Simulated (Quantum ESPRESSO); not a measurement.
## Pd (Palladium): vibrational entropy S against temperature, fitted and tested on a withheld row

System: Pd (Palladium), 1 Pd in the cell, space group Fm-3m. Cell as run: a = 2.719, b = 2.719, c = 2.719 Å, angles 60.0, 60.0, 60.0°, 1 atoms. From the study “Pd (Palladium): phonons by linear response”.

Method: DFT LDA, scalar-relativistic, plane waves, GBRV ultrasoft pseudopotentials (Quantum ESPRESSO 7.5). Settings shared by all rows: cutoff 40 Ry, 16×16×16 k-mesh, Marzari-Vanderbilt occupations, smearing width 0.02 Ry, 4×4×4 q-mesh, acoustic sum rule “crystal”, DOS mesh 20×20×20. These are harmonic frequencies at zero temperature: anharmonic shifts and linewidths and thermal expansion are left out.

Harmonic thermodynamic functions per atom, summed over the density of states scaled to three modes an atom; melting is ignored.

The table, with one value held back:

| temperature (K) | vibrational entropy S (J/mol-atom/K) |
| --- | --- |
| 0 | 0.00 |
| 50 | 2.91 |
| 100 | 11.10 |
| 200 | 24.85 |
| 300 | 34.20 |
| 400 | ? |
| 500 | 46.54 |
| 600 | 51.02 |
| 700 | 54.83 |
| 800 | 58.13 |
| 900 | 61.05 |
| 1000 | 63.66 |

Fit the rows given and predict the vibrational entropy S at temperature = 400 K.

**Law.** At high temperature the harmonic entropy is S = 3R [ln(T/θ₀) + 1] + b/T², with kθ₀ the geometric mean of ħω, so S − 3R ln T is a straight line in 1/T² (3R = 24.943 J/(mol K), T in K). Only rows from 300 K up are used. In symbols, S − 3R ln T = c0 + c1 (10⁴/T²), with vibrational entropy S in J/mol-atom/K.

**Fit.** Least squares on 7 rows: the means are 0.0338953 for 10⁴/T² and -108.505 for S − 3R ln T; the sums about the means are Sxx = 0.00758787 and Sxy = 0.0425718. So c1 = Sxy/Sxx = 5.6105 and c0 = -108.505 − c1 × 0.0338953 = -108.695.

| temperature (K) | 10⁴/T² | S − 3R ln T | computed | fit | computed − fit |
| --- | --- | --- | --- | --- | --- |
| 300 | 0.11111 | -108.0717 | 34.20 | 34.200 | 0.000 |
| 500 | 0.04 | -108.4735 | 46.54 | 46.543 | -0.003 |
| 600 | 0.027778 | -108.5412 | 51.02 | 51.022 | -0.002 |
| 700 | 0.020408 | -108.5762 | 54.83 | 54.826 | 0.004 |
| 800 | 0.015625 | -108.6069 | 58.13 | 58.130 | 0.000 |
| 900 | 0.012346 | -108.6249 | 61.05 | 61.049 | 0.001 |
| 1000 | 0.01 | -108.6429 | 63.66 | 63.664 | -0.004 |

The intercept is 3R (1 − ln θ₀), so θ₀ = exp(1 − c0/3R) = 212 K, or 148 cm⁻¹.

**Prediction.** At temperature = 400 K, 10⁴/T² = 0.0625, the fit gives S − 3R ln T = -108.3443, so the law predicts 41.103 J/mol-atom/K. The computed value is 41.11 J/mol-atom/K, within one unit of its last digit of the prediction. The row lies between fitted rows, so this is an interpolation.

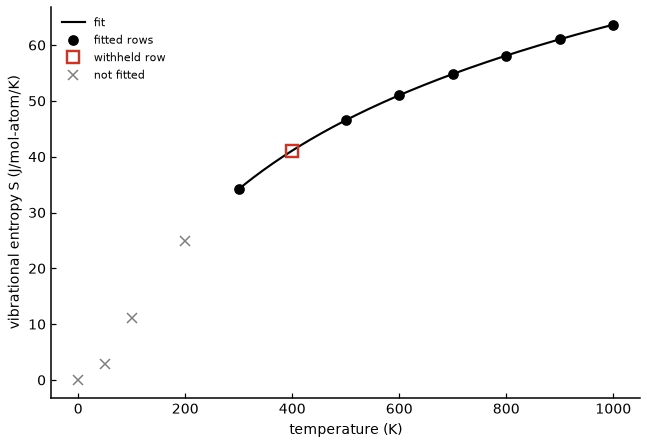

The rows, the fitted law and the withheld row.

Wall times in the study that this comes from, which may hold more runs than are used here (LDA, Pd, 1 atom, k-mesh 16×16×16, cutoff 40 Ry), on shared hosts:

| program | run | q-mesh | hardware | wall time |
| --- | --- | --- | --- | --- |
| Quantum ESPRESSO's pw.x | SCF | – | 4 MPI ranks of Arm Neoverse V1 | 4.1 s |
| Quantum ESPRESSO's ph.x | phonons by linear response | 4×4×4 | 4 MPI ranks of Arm Neoverse V1 | 27 min |
| Quantum ESPRESSO's matdyn.x | phonon density of states | 4×4×4 | 1 thread of Arm Neoverse V1 | 4.4 s |

Each time is that of one step. Some steps read the files of earlier runs, which need not all be listed here.

[Hosts, paths, dates, database ids (printed as entryN), source tags and the programs' standing remarks are cut or masked in the printed files.]
